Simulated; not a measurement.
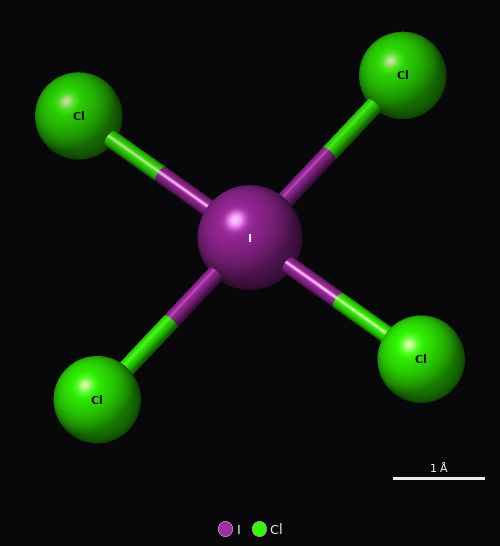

Figure 1. The input geometry (ball-and-stick view, seen at a tilt). Bond lengths as drawn: Cl–I 2.57 Å.

**Single-point calculation, with input and output: ICl4**

The run: single-point calculation of ICl4, multiplicity 2. Method and program: UKS LC-wPBE with omega 0.1 1/bohr/def2-TZVPD.

The geometry comes from this level: PBE-D4/def2-SVPD.

### Input file
```yaml
crystal:
  periodic: [false, false, false]
  atoms:
    - {symbol: I, position_ang: [0.000071, -0.000056, 0.000012]}
    - {symbol: Cl, position_ang: [2.573248, -0.027630, 0.003573]}
    - {symbol: Cl, position_ang: [0.027531, 2.573087, 0.008449]}
    - {symbol: Cl, position_ang: [-2.573057, 0.027803, -0.003572]}
    - {symbol: Cl, position_ang: [-0.027802, -2.573205, -0.008462]}
basis:
  gaussian: {orbitals: def2-TZVPD, initial_orbitals: start.molden}
magnetization: {spin_polarized: true, initial_magnetization: 1}
hamiltonian: {xc: {name: LC-wPBE, parameters: {omega: 0.1/bohr}}}
scf: {omitted_lower_state_checks: [starts]}
output: {orbitals: {seedname: orbitals}}
```

Run as:
```bash
dft run in.yaml --threads 4 --pin off --events-out ev --progress --plain --max-ram 3916MiB
```

### Output
```
Functional definition: LC-wPBE
  name "LC-wPBE"
  cite "Vydrov & Scuseria, J. Chem. Phys. 125, 234109 (2006) doi:10.1063/1.2409292"
  cite "Heyd & Scuseria, J. Chem. Phys. 120, 7274 (2004) doi:10.1063/1.1668634"
  cite "Ernzerhof & Perdew, J. Chem. Phys. 109, 3313 (1998) doi:10.1063/1.476928"
  cite "Perdew, Burke & Ernzerhof, Phys. Rev. Lett. 77, 3865 (1996) doi:10.1103/PhysRevLett.77.3865"
  parent pbe
  parameter omega = 0.4/bohr
  exchange = pbe_x_sr(omega) + exact_x_lr(omega)
  correlation = pbe_c
  with omega = 0.1/bohr from the input
these checks for a lower state are left out or cut short: starts
1534 factors; their error is unknown
75 factors; integrals over basis functions are off by at most 3.7e-5 eV
mean field evaluation 1: about -58174.6933 eV, gradient 1.2e1 eV
mean field evaluation 2: about -58174.8252 eV, gradient 2.3e-1 eV
mean field evaluation 4: about -58174.8032 eV, gradient 1.2e-1 eV
mean field evaluation 8: about -58174.8032 eV, gradient 2.6e-5 eV
mean field -58174.80324641 eV, -2137.8845870078 hartree, gradient 7.5e-6 eV, S^2 0.751136; 0 other end points of the search recorded, 0 dependent functions left out
reference -58174.80324663 eV, -2137.8845870159 hartree; 47, 46 occupied and 196, 197 virtual orbitals, 1534 factors
Total energy: -58174.80324663 eV, -2137.8845870159 hartree
Checks for a lower state left out: starts
```

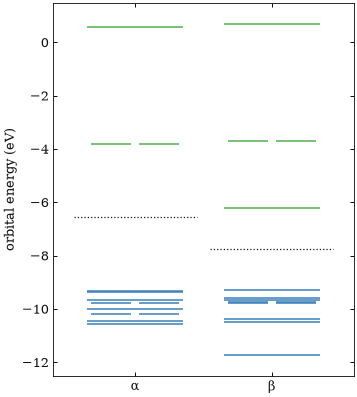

Figure 2. Orbital energies near the frontier for α and β spins; the dotted line parts filled from empty levels, and levels within 0.02 eV of each other stand side by side. α: highest filled −9.32 eV, lowest empty −3.81 eV, 5.51 eV apart; β: highest filled −9.30 eV, lowest empty −6.20 eV, 3.10 eV apart.

### Key numbers

- outcome: converged
- total energy: −58174.8032 eV
- ⟨S²⟩: 0.751
- SCF solution under orbital rotations: stable
- HOMO (either spin): −9.30 eV
- LUMO (either spin): −6.20 eV
- hardware: 4 threads of Arm Neoverse V2, 23 GiB of memory available, shared host
- wall time: 14 s (CPU time 53 s)
- peak memory: 0.57 GiB
